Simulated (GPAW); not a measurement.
## LiBr (P6_3mc): G0W0 on several meshes in GPAW

Aim: the GW shift of LiBr (P6_3mc) against the k mesh.

Program: GPAW 26.7.0. Level of theory: LDA and many-body steps on it, plane waves. Results are calculated unless marked as measured.

### Step 1. The starting structure

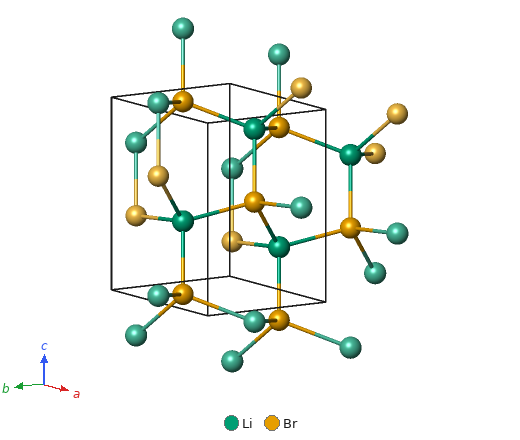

Start, viewed from a free direction; lithium teal, bromine orange. 2×1×1 cells are drawn. Some periodic images of atoms are drawn too.

As a file:

```cif
data_structure
_symmetry_space_group_name_H-M 'P 1'
_symmetry_Int_Tables_number 1
_cell_length_a 4.1399
_cell_length_b 4.1399
_cell_length_c 6.6933
_cell_angle_alpha 90.000
_cell_angle_beta 90.000
_cell_angle_gamma 120.000
_cell_volume 99.34
loop_
_atom_site_label
_atom_site_type_symbol
_atom_site_fract_x
_atom_site_fract_y
_atom_site_fract_z
_atom_site_occupancy
Li1 Li 0.66667 0.33333 0.87688 1
Li2 Li 0.33333 0.66667 0.37688 1
Br3 Br 0.66667 0.33333 0.49812 1
Br4 Br 0.33333 0.66667 0.99812 1
```

The cell and positions are those that the Materials Project relaxed with its own functionals (PBE, PBE+U or r2SCAN), kept fixed. This is not the form that LiBr usually takes at ambient conditions.

### Step 2. Empty states on the mesh, 3×3×2 mesh, 344 bands

This step: GPAW 26.7.0; DFT, LDA, plane waves, PAW.

The sums over transitions need many empty states on a uniform mesh; this step solves for them.

run.py reads:

```python
import json
import numpy as np
from gpaw.mpi import world
from gpaw import GPAW

calc = GPAW('gs.gpw').fixed_density(kpts={'size': (3, 3, 2), 'gamma': True},
    parallel={'domain': 1, 'band': 1},
    txt='nscf.txt')
calc.diagonalize_full_hamiltonian(nbands=344)
calc.write('full.gpw', mode='all')
res = {}
kpts = calc.get_ibz_k_points()
res['kpts'] = kpts
res['eigenvalues'] = [calc.get_eigenvalues(kpt=k) for k in range(len(kpts))]
res['n_electrons'] = calc.get_number_of_electrons()

if world.rank == 0:
    with open('result.json', 'w') as f:
        json.dump(res, f, default=lambda x: x.tolist())
```

Started as:

```bash
$ mpirun -n 4 gpaw python run.py
```

Numbers of over 12 decimals in the logs are rounded to 6 here.

The program printed:

```text
Diagonalizing LCAO Hamiltonian
Converting LCAO to pw mode
convergence criteria:
- Maximum integral of absolute [eigenst]ate change: 4e-08 eV^2 / valence electron
maximum number of iterations: 100

SCF iterations
|iter     |     time |      energy | eigst |  dens |
|iter:   1|  |             | +0.56 |       |
|iter:   2|  |             | -1.01 |       |
|iter:   3|  |             | -1.55 |       |
[...]
|iter:   9|  |             | -6.36 |       |
|iter:  10|  |             | -6.99 |       |
|iter:  11|  |             | -7.95c|       |
SCF steps: 11
  __  _  _
 | _ |_)|_||  |
 |__||  | ||/\| - 26.7.0

Input parameters:
  mode=PW(ecut=600.0),
  convergence={'density': 1e-06, 'bands': -3},
  gpts=array([24, 24, 40]),
  kpts=MonkhorstPack(size=(3, 3, 2), gamma=True),
  maxiter=100,
  nbands=16,
  occupations=Occupations(name='fermi-dirac', width=0.001, fixmagmom=False),
  parallel={'domain': 1, 'band': 1},
  xc=XC(name='LDA')
Matrix size: 3345x3345
# Writing to full.gpw (mode='all')
  [... matrices ...]

timing:  # [seconds]
  Total: 57.339  # ━━━━━━━━━━━━━━━━━━━━━━━━━━━━━━━━━━━━━━━━━━━━━━━━━━━━━━━━━━
```

Elapsed: 61 s, on 4 MPI ranks of Arm Neoverse V2, shared host; peak memory 3.5 GiB; 4 min of CPU time.

Numbers from this step:

| Quantity | Value |
| --- | --- |
| gap | 4.632 eV |
| k of the valence top | 0, 0, 0 |
| k of the conduction bottom | 0, 0, 0 |
| least direct gap | 4.632 eV |
| k points computed | 6 |
| lowest point of the top converged band, above the valence top | 126.0476 eV |

On this mesh the gap is 4.632 eV.

### Step 3. 3×3×2

G0W0 replaces the xc potential by the self-energy, built once from these orbitals. Only a window of levels is corrected, while the sums run over the empty bands that the input names.

This step: G0W0 on LDA, plane waves, PAW.

run.py reads:

```python
import json
import numpy as np
from gpaw.mpi import world
from gpaw.response.g0w0 import G0W0

gw = G0W0('full.gpw',
    filename='gw',
    kpts=[0],
    bands=(6, 10),
    ecut=39,
    nbands=54,
    integrate_gamma='WS',
    ppa=True)
gw.calculate()
res = {mode: {k: v for k, v in r.items() if k != 'sigma_eskwn'}
       for mode, r in gw.all_results.items()}

if world.rank == 0:
    with open('result.json', 'w') as f:
        json.dump(res, f, default=lambda x: x.tolist())
```

Started as:

```bash
$ mpirun -n 4 gpaw python run.py
```

The program printed:

```text
Using integrator: PointIntegrator
FrequencyGridDescriptor(from 0.000+0.000j to 0.000+27.211j eV, 2 points)
Nonperiodic BCs:  [False False False]
Using integrator: PointIntegrator
FrequencyGridDescriptor(from 0.000+0.000j to 0.000+27.211j eV, 2 points)
Nonperiodic BCs:  [False False False]
  ___  _ _ _
 |   || | | |
 | | || | | |
 |__ ||_____|
 |___|

BZ k-points: Symmetries present (total): 6

  [... matrices ...]
18 k-points: 3 x 3 x 2 Monkhorst-Pack grid + [0.000000,0.000000,1/4]
6 k-points in the irreducible part of the Brillouin zone
       k-points in crystal coordinates                weights
   0:     0.00000000    0.00000000    0.00000000          1/18
   1:     0.00000000    0.00000000    0.50000000          1/18
   2:     0.33333333    0.00000000    0.00000000          6/18
   3:     0.33333333    0.00000000    0.50000000          6/18
   4:     0.33333333    0.33333333    0.00000000          2/18
   5:     0.33333333    0.33333333    0.50000000          2/18

Distributing spins, k-points and bands (1 x 1 x 4) over 4 processes
Number of blocks: 1

Quasi particle states:
k-points (IBZ indices): [0]
Band range: (6, 10)
  [... matrices ...]
Computational parameters:
Plane wave cut-off: 39 eV
Number of bands: 54
Coulomb cutoff: None
Broadening: 0.1 eV

fxc modes: GW
Kernel: RPA
Using Godby-Needs plasmon-pole approximation:
  Fitting energy: i*E0, E0 = 1.000 Hartree
Summing all q:

Calculating screened Coulomb potential
No Coulomb truncation
FrequencyGridDescriptor(from 0.000+0.000j to 0.000+27.211j eV, 2 points)
Removing empty qpoint cache files...

Calculating chi0 body with:
    Ground state adapter containing:
    Number of spins: 1
    Number of kpoints: 18
    Number of irreducible kpoints: 6
    Number of completely occupied states: 8
    Number of partially occupied states: 8
    Occupied states memory: 2.8125 M / cpu

    Linear response parametrization:
    q_c: [0.0, 0.0, 0.0]
    Number of frequency points: 2
    Planewave cutoff: 39.0
    Number of bands: 54
    Number of planewaves: 55
    Broadening (eta): 1e-06
    comm.size: 4
    kncomm.size: 4
    blockcomm.size: 1

    Memory estimate of potentially large arrays:
        chi0_wGG: 0.092316 M / cpu
Integrating chi0 body.

Symmetries of q_c:
    Direct symmetries (Uq -> q): 6
    Indirect symmetries (TUq -> q): 6
In total 12 allowed symmetries.

  [... matrices ...]
6 groups of equivalent kpoints. 66.666667% reduction.

Integral kind: response function
Integrating chi0 head and wings.

Symmetries of q_c:
    Direct symmetries (Uq -> q): 6
    Indirect symmetries (TUq -> q): 6
In total 12 allowed symmetries.

  [... matrices ...]
6 groups of equivalent kpoints. 66.666667% reduction.

Integral kind: response function wings

Calculating chi0 body with:
    Ground state adapter containing:
    Number of spins: 1
    Number of kpoints: 18
    Number of irreducible kpoints: 6
    Number of completely occupied states: 8
    Number of partially occupied states: 8
    Occupied states memory: 2.8125 M / cpu

    Linear response parametrization:
[... the further q-points ...]

Results:
f:      Occupation numbers
eps:     KS-eigenvalues [eV]
vxc:     KS vxc [eV]
exx:     Exact exchange [eV]
sigma:   Self-energies [eV]
dsigma:  Self-energy derivatives
Z:       Renormalization factors
qp:      QP-energies [eV]

k-point 0 (0): (0.000, 0.000, 0.000)                GW
band       f     eps     vxc     exx   sigma  dsigma       Z      qp
                                                                   GW
   6   1.000  -1.019 -16.290 -19.859   2.334  -0.208   0.828  -2.041
   7   1.000  -0.978 -16.320 -19.825   2.307  -0.208   0.828  -1.970
   8   0.000   3.654  -9.031  -4.773  -2.823  -0.166   0.858   4.885
   9   0.000   5.687  -9.070  -4.486  -2.886  -0.172   0.854   7.135
```

It took 6.3 s on 4 MPI ranks; peak memory 1.1 GiB; 25 s of CPU time.

This step gave:

```
G0W0 gap on the points computed              : 6.855 eV
least direct G0W0 gap on the computed points : 6.855 eV
Z at the valence top                         : 0.8280
Z at the conduction bottom                   : 0.8580
starting gap on the mesh                     : 4.632 eV
k of the valence top                         : 0, 0, 0
k of the conduction bottom                   : 0, 0, 0
```

The gap on the mesh goes from 4.63 eV to 6.86 eV, a correction of +2.22 eV.

### Step 4. Empty states on the mesh, 3×3×4 mesh, 64 bands

This step: DFT, LDA, plane waves, PAW.

run.py reads:

```python
import json
import numpy as np
from gpaw.mpi import world
from gpaw import GPAW

calc = GPAW('gs.gpw').fixed_density(kpts={'size': (3, 3, 4), 'gamma': True},
    nbands=74,
    convergence={'bands': 64},
    txt='nscf.txt')
calc.write('full.gpw', mode='all')
res = {}
kpts = calc.get_ibz_k_points()
res['kpts'] = kpts
res['eigenvalues'] = [calc.get_eigenvalues(kpt=k) for k in range(len(kpts))]
res['n_electrons'] = calc.get_number_of_electrons()

if world.rank == 0:
    with open('result.json', 'w') as f:
        json.dump(res, f, default=lambda x: x.tolist())
```

Started as:

```bash
$ mpirun -n 4 gpaw python run.py
```

The program printed:

```text
Diagonalizing LCAO Hamiltonian
Converting LCAO to pw mode
convergence criteria:
- Maximum integral of absolute [eigenst]ate change: 4e-08 eV^2 / valence electron
maximum number of iterations: 100

SCF iterations
|iter     |     time |      energy | eigst |  dens |
|iter:   1|  |             | +4.09 |       |
|iter:   2|  |             | +2.73 |       |
|iter:   3|  |             | +1.50 |       |
[...]
|iter:  13|  |             | -6.90 |       |
|iter:  14|  |             | -7.22 |       |
|iter:  15|  |             | -7.56c|       |
SCF steps: 15
  __  _  _
 | _ |_)|_||  |
 |__||  | ||/\| - 26.7.0

Input parameters:
  mode=PW(ecut=600.0),
  convergence={'bands': 64},
  gpts=array([24, 24, 40]),
  kpts=MonkhorstPack(size=(3, 3, 4), gamma=True),
  maxiter=100,
  nbands=74,
  occupations=Occupations(name='fermi-dirac', width=0.001, fixmagmom=False),
  parallel={},
  xc=XC(name='LDA')
# Writing to full.gpw (mode='all')
  [... matrices ...]

timing:  # [seconds]
  Total: 0.057  # ━━━━━━━━━━━━━━━━━━━━━━━━━━━━━━━━━━━━━━━━━━━━━━━━━━━━━━━━━━━
```

Run time: 15 s. Hardware: 4 MPI ranks; peak memory 0.73 GiB.

Numbers from this step:

```
gap                                                           : 4.632 eV
k of the valence top                                          : 0, 0, 0
k of the conduction bottom                                    : 0, 0, 0
least direct gap                                              : 4.632 eV
k points computed                                             : 10
lowest point of the top converged band, above the valence top : 37.61 eV
```

On this mesh the gap is 4.632 eV.

### Step 5. 3×3×4

This step: G0W0 on LDA, plane waves, PAW.

run.py reads:

```python
import json
import numpy as np
from gpaw.mpi import world
from gpaw.response.g0w0 import G0W0

gw = G0W0('full.gpw',
    filename='gw',
    kpts=[0],
    bands=(6, 10),
    ecut=39,
    nbands=54,
    integrate_gamma='WS',
    ppa=True)
gw.calculate()
res = {mode: {k: v for k, v in r.items() if k != 'sigma_eskwn'}
       for mode, r in gw.all_results.items()}

if world.rank == 0:
    with open('result.json', 'w') as f:
        json.dump(res, f, default=lambda x: x.tolist())
```

Started as:

```bash
$ mpirun -n 4 gpaw python run.py
```

The program printed:

```text
Using integrator: PointIntegrator
FrequencyGridDescriptor(from 0.000+0.000j to 0.000+27.211j eV, 2 points)
Nonperiodic BCs:  [False False False]
Using integrator: PointIntegrator
FrequencyGridDescriptor(from 0.000+0.000j to 0.000+27.211j eV, 2 points)
Nonperiodic BCs:  [False False False]
  ___  _ _ _
 |   || | | |
 | | || | | |
 |__ ||_____|
 |___|

BZ k-points: Symmetries present (total): 6

  [... matrices ...]
36 k-points: 3 x 3 x 4 Monkhorst-Pack grid + [0.000000,0.000000,1/8]
10 k-points in the irreducible part of the Brillouin zone
       k-points in crystal coordinates                weights
   0:     0.00000000    0.00000000    0.00000000          1/36
   1:     0.00000000    0.00000000    0.25000000          2/36
   2:     0.00000000    0.00000000    0.50000000          1/36
[...]
8:     0.33333333    0.33333333    0.25000000          4/36
   9:     0.33333333    0.33333333    0.50000000          2/36

Distributing spins, k-points and bands (1 x 1 x 4) over 4 processes
Number of blocks: 1

Quasi particle states:
k-points (IBZ indices): [0]
Band range: (6, 10)
  [... matrices ...]
Computational parameters:
Plane wave cut-off: 39 eV
Number of bands: 54
Coulomb cutoff: None
Broadening: 0.1 eV

fxc modes: GW
Kernel: RPA
Using Godby-Needs plasmon-pole approximation:
  Fitting energy: i*E0, E0 = 1.000 Hartree
Summing all q:

Calculating screened Coulomb potential
No Coulomb truncation
FrequencyGridDescriptor(from 0.000+0.000j to 0.000+27.211j eV, 2 points)
Removing empty qpoint cache files...

Calculating chi0 body with:
    Ground state adapter containing:
    Number of spins: 1
    Number of kpoints: 36
    Number of irreducible kpoints: 10
    Number of completely occupied states: 8
    Number of partially occupied states: 8
    Occupied states memory: 2.8125 M / cpu

    Linear response parametrization:
    q_c: [0.0, 0.0, 0.0]
    Number of frequency points: 2
    Planewave cutoff: 39.0
    Number of bands: 54
    Number of planewaves: 55
    Broadening (eta): 1e-06
    comm.size: 4
    kncomm.size: 4
    blockcomm.size: 1

    Memory estimate of potentially large arrays:
        chi0_wGG: 0.092316 M / cpu
Integrating chi0 body.

Symmetries of q_c:
    Direct symmetries (Uq -> q): 6
    Indirect symmetries (TUq -> q): 6
In total 12 allowed symmetries.

  [... matrices ...]
10 groups of equivalent kpoints. 72.222222% reduction.

Integral kind: response function
Integrating chi0 head and wings.

Symmetries of q_c:
    Direct symmetries (Uq -> q): 6
    Indirect symmetries (TUq -> q): 6
In total 12 allowed symmetries.

  [... matrices ...]
10 groups of equivalent kpoints. 72.222222% reduction.

Integral kind: response function wings

Calculating chi0 body with:
    Ground state adapter containing:
    Number of spins: 1
    Number of kpoints: 36
    Number of irreducible kpoints: 10
    Number of completely occupied states: 8
    Number of partially occupied states: 8
    Occupied states memory: 2.8125 M / cpu

[... the further q-points ...]

Results:
f:      Occupation numbers
eps:     KS-eigenvalues [eV]
vxc:     KS vxc [eV]
exx:     Exact exchange [eV]
sigma:   Self-energies [eV]
dsigma:  Self-energy derivatives
Z:       Renormalization factors
qp:      QP-energies [eV]

k-point 0 (0): (0.000, 0.000, 0.000)                GW
band       f     eps     vxc     exx   sigma  dsigma       Z      qp
                                                                   GW
   6   1.000  -1.019 -16.290 -19.859   2.337  -0.208   0.828  -2.039
   7   1.000  -0.978 -16.320 -19.806   2.292  -0.208   0.828  -1.966
   8   0.000   3.654  -9.031  -4.789  -2.807  -0.165   0.858   4.886
   9   0.000   5.687  -9.070  -4.486  -2.883  -0.171   0.854   7.138
```

Wall time 13 s (4 MPI ranks); peak memory 0.99 GiB; 50 s of CPU time.

Numbers from this step:

* G0W0 gap on the points computed: 6.852 eV
* least direct G0W0 gap on the computed points: 6.852 eV
* Z at the valence top: 0.8281
* Z at the conduction bottom: 0.8583
* starting gap on the mesh: 4.632 eV
* k of the valence top: 0, 0, 0
* k of the conduction bottom: 0, 0, 0

Against G0W0 in GPAW (3×3×2 mesh, 54 bands, screening to 39 eV, Godby-Needs plasmon pole), the gap moves by −0.003 eV.

### Step 6. The runs together

Times are wall times on 4 MPI ranks of Arm Neoverse V2, shared host, good to a factor of about two.

```
  run   mesh  bands  screening cutoff (eV)  DFT gap (eV)  gap on the mesh (eV)  direct (eV)   time
3×3×2  3×3×2     54                     39         4.632                 6.855        6.855  6.3 s
3×3×4  3×3×4     54                     39         4.632                 6.852        6.852   13 s
```

### Step 7. Results

* 3×3×2: 6.855 eV
* 3×3×4: 6.852 eV
* known limits: not at the basis limit; no spin-orbit coupling; coarse k mesh

**Reading.** 3×3×4: −0.003 eV against 3×3×2. Bands and cutoff are finite, so the gap is not at the basis limit. The miss can reach some tenths of an eV and take either sign; the mesh is an error of its own. These stock PAW sets were not made for GW; the filled d or f shell of Br lies in the frozen core, which bears on start and correction. In the G0W0 runs levels were corrected at 1 k point alone, so a gap called «on the mesh» is the least over those, and an edge elsewhere would be missed. The 3×3×2 mesh is coarse for this cell, which bears on the long-range parts of exchange and screening. Mesh or cutoff lie under what a gap needs, so these runs test behaviour and cost; their gaps are not to be quoted. The many-body steps are scalar-relativistic: spin-orbit coupling is not in them.

[Paths, hosts, dates, memory and timing lines, banners, echoed tables and standing remarks are left out of the program output.]

[Logs are printed without paths, hosts, clocks, repeated set-up lines and the standing remarks that a program may print on its own settings, such as how far it seeks lower states.]

[Runs of the session that timed out or met a known fault of the program may be left out.]

[Hosts, paths, dates, database ids (printed as entryN), source tags and the programs' standing remarks are cut or masked in the printed files.]
